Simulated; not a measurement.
# Run report: SiO$_{2}$, single-point calculation

The run: single-point calculation of SiO$_{2}$ (P3₁21, 9 atoms in the cell). Method and program: DFT PBE, scalar-relativistic, plane waves, PAW, PAW set soft_1, no spin polarisation.

The structure derives from an entry of the Crystallography Open Database. Figures and captions count atoms from 1; the log counts them from 0 in places.

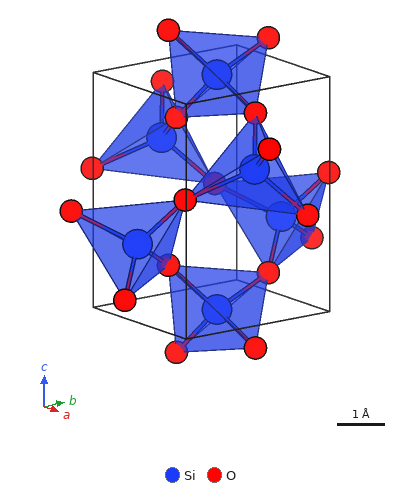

*The input geometry (polyhedral view of the cell of the calculation, seen slightly off an axis; polyhedra are completed across the faces of the cell). An atom can appear more than once, as a periodic image.*

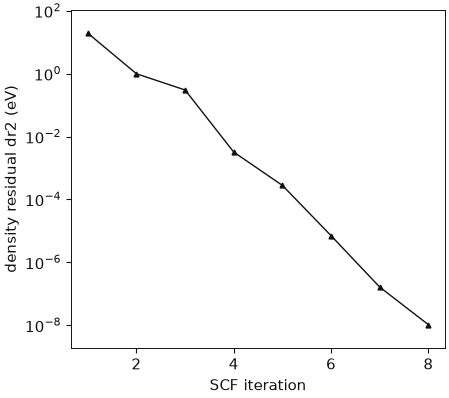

*Convergence of the self-consistent field: density residual dr2 against the SCF iteration.*

The residual falls at every step.

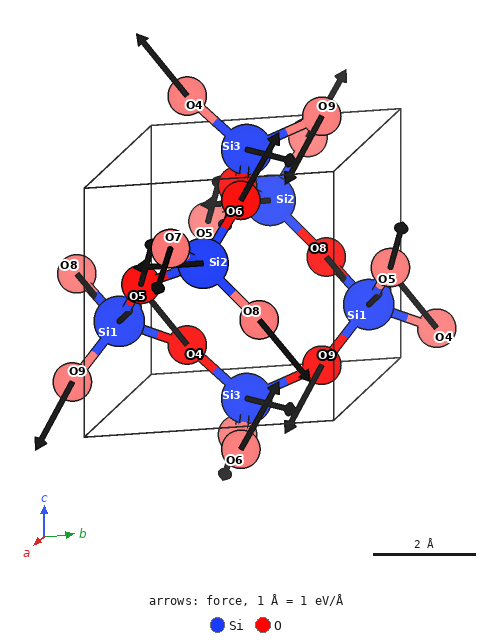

*Forces on the atoms as black arrows (ball-and-stick view of the cell of the calculation, seen slightly off an axis; neighbours outside the cell are drawn fainter; atoms are numbered from 1 in the order of the input).*

The largest act on all 6 O atoms (1.60 eV/Å); all 3 Si atoms (1.43 eV/Å). The geometry is not a stationary point of this energy.

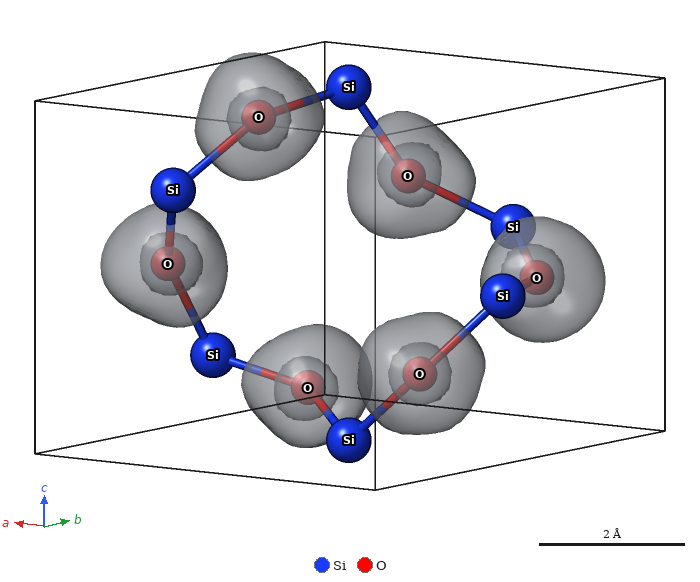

*Isosurface of the electron localisation function at 0.75 (grey), seen at an oblique angle. Only the valence region is drawn (cores and ρ < 0.01 e/Å³ removed). Sticks mark near contacts. The outline is the cell set on symmetry axes.*

Along the contacts the grid gives the following. Si–O (1.57 Å): the ELF peaks at about 0.85 between the atoms, which marks a polar covalent bond. The fields are those of the smooth PAW valence density.

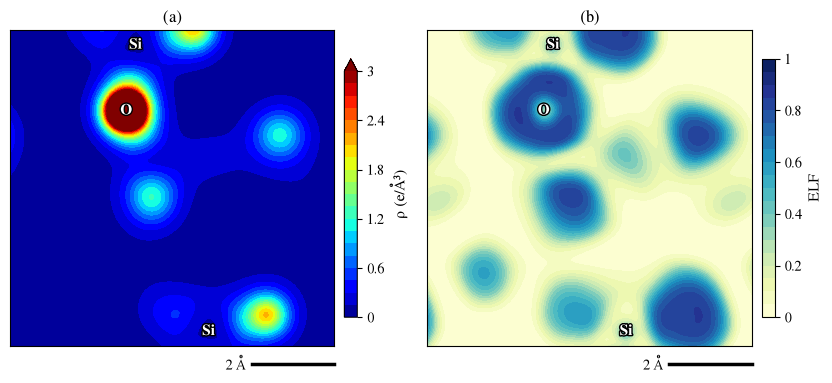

*(a) valence pseudo-density; (b) electron localisation function on the (111) plane of the conventional cell.*

Atoms in the plane: Si and O. Away from the nuclei the density in this plane falls to 0.008 e/Å³ at its lowest.

These pictures come from the run below.

## Input file
```yaml
crystal:
  lattice:
    - [5.0725662832, 0.0, 0.0]
    - [-2.5362831416, 4.3929712636, 0.0]
    - [0.0, 0.0, 5.0537977879]
  atoms:
    - { symbol: Si, position: [0.4766091231, 0.0, 0.3333333333] }
    - { symbol: Si, position: [0.0, 0.4766091231, 0.6666666667] }
    - { symbol: Si, position: [0.5233908769, 0.5233908769, 0.0] }
    - { symbol: O, position: [0.4145274489, 0.2557006051, 0.205385241] }
    - { symbol: O, position: [0.7442993949, 0.1588268438, 0.5387185743] }
    - { symbol: O, position: [0.8411731562, 0.5854725511, 0.8720519076] }
    - { symbol: O, position: [0.2557006051, 0.4145274489, 0.794614759] }
    - { symbol: O, position: [0.1588268438, 0.7442993949, 0.4612814257] }
    - { symbol: O, position: [0.5854725511, 0.8411731562, 0.1279480924] }
basis:
  ecutwfc: 520.0
kpoints:
  mp_grid: { grid: [6, 6, 6] }
hamiltonian:
  xc: pbe
  pseudopotentials: { kind: paw, paw: { folder: soft_1 } }
scf:
  occupations: { method: gaussian, width: 0.05 }
output:
  forces: true
  stress: true
  eigenvalues: true
  write_density: true
  write_potential: true
  elf: true
  volumetric_format: npy
```

Launched with:
```bash
dft run input.yaml --threads 2 --pin off --max-ram 4096MiB --backend cpu --events-out ev --progress --plain --runs-dir out
```

## Output
```
Engine: dft, x86_64-unknown-linux-gnu
Pseudopotentials: kind: paw
Pseudopotential: Si, paw, valence charge 4, recommended cutoff 420 eV (normal), [file]
Pseudopotential: O, paw, valence charge 6, recommended cutoff 420 eV (normal), [file]
Functional definition: PBE
  parameter kappa = 0.804
  parameter beta = 0.06672455060314922
  exchange = pbe_x(kappa = kappa, mu = beta*pi^2/3)
  correlation = pbe_c(beta = beta)
Crystal: 9 atoms, lattice volume = 112.617 Å³
Basis set: ecut = 520 eV, 3019 PW (Γ), exchange–correlation on 80×80×80 points (8 copies of the dense FFT grid, shifted against one another)
Bands: 33, of which v1, the nominal top of the filled ones, is band 24 counted from 1 (23 counted from 0)
Symmetry: 6 space group operations
Space group: P3121 (ITA 152), of the structure as read, at distance tolerance 4.8e-5 Å
k-points: 34 of 216 (time reversal used)
Non-local potential: Si, projectors of the file, l = 0: 2, l = 1: 2, l = 2: 1
Non-local potential: O, projectors of the file, l = 0: 2, l = 1: 2, l = 2: 1
PAW form: soft (Blöchl's): semilocal exchange-correlation on the pseudo side does not see the compensation charge
PAW one-centre angular grid: Si, 110 points (default); XC on 64 Gauss nodes
PAW one-centre angular grid: O, 110 points (default); XC on 64 Gauss nodes
Initial density: superposition of atomic densities (chi_scale 0.1, normalization cell, long waves kept (reshape's long-wave potential 0.02 eV rms))
Initial wavefunctions: pseudopotential atomic-orbital guess
Functional: x = pbe(κ = 0.804, μ = 0.2195149727645171), c = pbe(β = 0.06672455060314922)
SCF iter   1: F=—  HF=-5327.298450 eV  |F-HF|=—  |Δ(HF+E_count)|=         —  Δρ=1.40e-1  dr2=1.94e1  ethr=3.10e-3  ⟨swp⟩=6.8  Hψ=5866  notcnv=0  defer=20
preconditioner: auto → Resta (q_TF=auto, 2.367 Å⁻¹)  ε∞=2.7  [insulator: Δε(μ)=7.529 eV  Ē_g=18.513 eV  σ=0.050 eV  W_gap=1.00  n_scr=20 (ndim 8)  ℏωp=24.2 eV  f_vac=0.006  D(μ)=0.00/eV (n_scr^D=0)  ε∞_Penn≈2.7]
SCF iter   2: F=—  HF=-5321.808520 eV  |F-HF|=—  |Δ(HF+E_count)|=    5.49e0  Δρ=4.42e-2  dr2=9.92e-1  ethr=3.10e-3  ⟨swp⟩=4.2  Hψ=3077  notcnv=0  defer=90
SCF iter   3: F=—  HF=-5321.724821 eV  |F-HF|=—  |Δ(HF+E_count)|=   8.37e-2  Δρ=2.18e-2  dr2=3.02e-1  ethr=2.07e-3  ⟨swp⟩=2.0  Hψ=1248  notcnv=0  defer=90
SCF iter   4: F=—  HF=-5321.737114 eV  |F-HF|=—  |Δ(HF+E_count)|=   1.23e-2  Δρ=1.80e-3  dr2=3.20e-3  ethr=6.28e-4  ⟨swp⟩=2.9  Hψ=2035  notcnv=0  defer=90
SCF iter   5: F=—  HF=-5321.741786 eV  |F-HF|=—  |Δ(HF+E_count)|=   4.67e-3  Δρ=5.53e-4  dr2=2.79e-4  ethr=6.68e-6  ⟨swp⟩=2.2  Hψ=2232  notcnv=0  defer=90
SCF iter   6: F=—  HF=-5321.741909 eV  |F-HF|=—  |Δ(HF+E_count)|=   1.23e-4  Δρ=7.12e-5  dr2=7.03e-6  ethr=5.81e-7  ⟨swp⟩=2.1  Hψ=1634  notcnv=0  defer=90
SCF iter   7: F=—  HF=-5321.741939 eV  |F-HF|=—  |Δ(HF+E_count)|=   3.00e-5  Δρ=1.35e-5  dr2=1.63e-7  ethr=1.46e-8  ⟨swp⟩=2.0  Hψ=1857  notcnv=0  defer=90
SCF iter   8: F=-5321.741940 eV  HF=-5321.741940 eV  |F-HF|=6.62e-9  |Δ(HF+E_count)|=   4.53e-7  Δρ=3.17e-6  dr2=1.04e-8  ethr=2.08e-10  ⟨swp⟩=20.8  Hψ=10602  notcnv=0
SCF 1 converged in 8 iterations: F = -5321.741940 eV  dr2 = 1.04e-8
  greatest PAW one-centre occupation: 0.863 electrons in one spin orbital (limit 2), on the O atom at site 7 (counted from 0), in its partial waves of l = 0
SCF converged after 8 iterations
Free energy (F): -5321.741940 eV
Harris-Foulkes:  -5321.741940 eV  (|F-HF|=6.62e-9)
Internal energy: -5321.741940 eV  (E = F + TS)
E sigma→0 (E₀):  -5321.741940 eV
Fermi energy:    5.606198 eV
--- Per-component energies (eV) ---
  E_band       = -208.615404
  E_kinetic    = 1175.084640
  E_local      = -2984.699489  (includes V_loc(G=0)·N_el)
  E_nonlocal   = 383.883041
  E_hartree    = 1096.707108
  E_xc         = -605.218955
  E_vxc        = -699.685345  (∫ρ·V_xc dr)
  E_paw        = -2520.544515  (= ΣΔE_a)
  E_vpaw       = -276.611754  (= ΣTr[D̂ρ^β])
  E_aug_tail   = 0.001335  (compensation charges beyond the density's cutoff)
  E_ewald      = -1866.955105
  E_smearing   = -0.000000  (= −TS)
  E_closure    = -0.000000  (closes the sum)
  Σ components = -5321.741940   (vs F -5321.741940, Δ=0.00e0)
--- Forces (eV/Å), atoms counted from 1 ---
  atom   1  Si    -1.42989997     0.00000000     0.00000000
  atom   2  Si     0.71494998    -1.23832969     0.00000000
  atom   3  Si     0.71494998     1.23832969     0.00000000
  atom   4  O     -0.02027699    -1.05159681     1.20467023
  atom   5  O      0.92084805     0.50823802     1.20467023
  atom   6  O     -0.90057106     0.54335879     1.20467023
  atom   7  O     -0.90057106    -0.54335879    -1.20467023
  atom   8  O     -0.02027699     1.05159681    -1.20467023
  atom   9  O      0.92084805    -0.50823802    -1.20467023
  max |Σ_I F_I| component: 2.22e-16 eV/Å
--- Stress (GPa, compression-positive) ---
        9.906947       0.000000       0.000000
        0.000000       9.906947      -0.000000
        0.000000       0.000000      19.861114
  P = ⅓ Tr σ = 13.2250 GPa (132.250 kbar)
--- Band table (eV; the first three rows and the last of 34) ---
  k-point 0: bands = ["-17.0235", "-15.3409", "-15.3409", "-14.8830", "-14.8334", "-14.8334", "-5.7695", "-5.7695", "-3.0927", "-2.7778", "-2.7778", "-2.7553", "-0.4863", "-0.3741", "-0.3741", "0.0376", "0.9114", "0.9114", "1.0936", "1.5739", "1.5739", "1.8036", "2.2503", "2.2503", "8.5933", "12.0182", "12.0182", "12.1573", "12.1573", "13.6351", "14.1106", "15.2584", "15.6275"]
  k-point 1: bands = ["-16.9628", "-15.7459", "-14.9930", "-14.8809", "-14.8471", "-14.8108", "-6.4040", "-5.0267", "-3.1548", "-3.0593", "-2.8443", "-2.4478", "-0.5297", "-0.4225", "-0.1244", "0.1114", "0.8351", "0.9270", "0.9674", "1.1976", "1.5254", "1.8953", "2.2891", "2.4688", "8.8871", "11.8905", "12.0108", "12.0808", "12.4174", "13.6963", "14.0505", "15.1671", "15.2024"]
  k-point 2: bands = ["-16.7857", "-16.1488", "-14.8751", "-14.8580", "-14.8414", "-14.7015", "-6.8347", "-4.2817", "-3.2847", "-3.2406", "-3.1115", "-2.1582", "-0.4927", "-0.2699", "0.0742", "0.2503", "0.6047", "0.6950", "0.7718", "1.0241", "1.2470", "2.1329", "2.4881", "2.5466", "9.6433", "11.3924", "11.9300", "12.4123", "12.7140", "13.6823", "13.8758", "14.6044", "15.0593"]
  k-point 33: bands = ["-16.4515", "-15.7922", "-15.7922", "-14.8763", "-14.7615", "-14.7615", "-5.2498", "-5.2498", "-4.2334", "-2.6338", "-2.6338", "-2.4353", "-0.7679", "-0.4623", "-0.4623", "0.3299", "0.6313", "0.6313", "1.5895", "1.6358", "1.6358", "1.8042", "1.9707", "1.9707", "11.9088", "12.1340", "12.1340", "12.9869", "13.1121", "13.1121", "13.6597", "13.6597", "14.2627"]
```

## Key numbers

```json
{"quantity": "outcome", "value": "converged"}
{"quantity": "space group (tolerance 0.01 Å)", "value": "P3₁21 (152)"}
{"quantity": "electrons treated", "value": "48"}
{"quantity": "free energy", "value": "−5321.7419 eV"}
{"quantity": "Fermi energy", "value": "5.606 eV"}
{"quantity": "gap on the k-point mesh", "value": "5.97 eV"}
{"quantity": "pressure", "value": "13.23 GPa"}
{"quantity": "largest force (length of the vector)", "value": "1.599 eV/Å"}
{"quantity": "hardware", "value": "2 threads of AMD EPYC (Zen 5), 32 GiB of memory available, shared host"}
{"quantity": "wall time", "value": "3.4 s (CPU time 6.7 s)"}
{"quantity": "peak memory", "value": "0.49 GiB"}
```
